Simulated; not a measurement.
```
La O Se V
1.0
     7.15729    0.00000    0.00000
     0.00000    7.15729    0.00000
     0.00000    0.00000    7.15729
La O Se V
3 3 6 3
Direct
  0.59833 0.53177 0.56607
  0.70495 0.25524 0.03628
  0.32249 0.85859 0.16646
  0.51811 0.03535 0.96190
  0.31489 0.61842 0.38730
  0.51093 0.36001 0.80699
  0.03094 0.28717 0.56882
  0.09874 0.13705 0.99301
  0.51705 0.14393 0.40798
  0.86084 0.67138 0.85792
  0.91390 0.82788 0.38394
  0.31850 0.78483 0.75160
  0.01669 0.93557 0.70027
  0.10975 0.60946 0.54311
  0.36392 0.14067 0.75378
```

Not relaxed (largest force 0.6 eV/Å); spin-polarised.

These are results of an electronic-structure code, DFT PBE, scalar-relativistic, plane waves, PAW, not measurements.

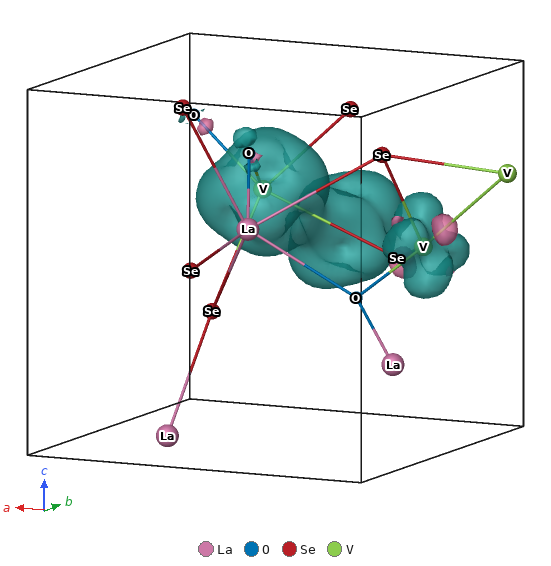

LaVSe₂O (amorphous cell). Isosurfaces of the magnetisation density (up minus down) at +0.05 (teal) and −0.05 e/Å³ (pink), seen at an oblique angle. Sticks mark near contacts.

**Where is the spin, and how is it ordered?**

The largest spin moments sit on V: +1.4 μB and +1.3 μB in one cell of 15 atoms, with smaller moments on other sites: V (up to +0.23 μB): parallel main moments (a ferromagnetic arrangement) in this solution. The cell of the calculation (15 atoms) carries 4.0 μB of net spin moment.

Run time: the PBE single point behind this (15 atoms in its input) took 37 s (wall time) on 8 threads of Arm Neoverse V2, with a peak memory of 2.6 GiB. Command: `dft run input.yaml --threads 8 --pin off --max-ram 14336MiB --backend cpu --events-out ev --progress --plain --runs-dir out`. The host was shared, so the time is rough. The program was a development build.
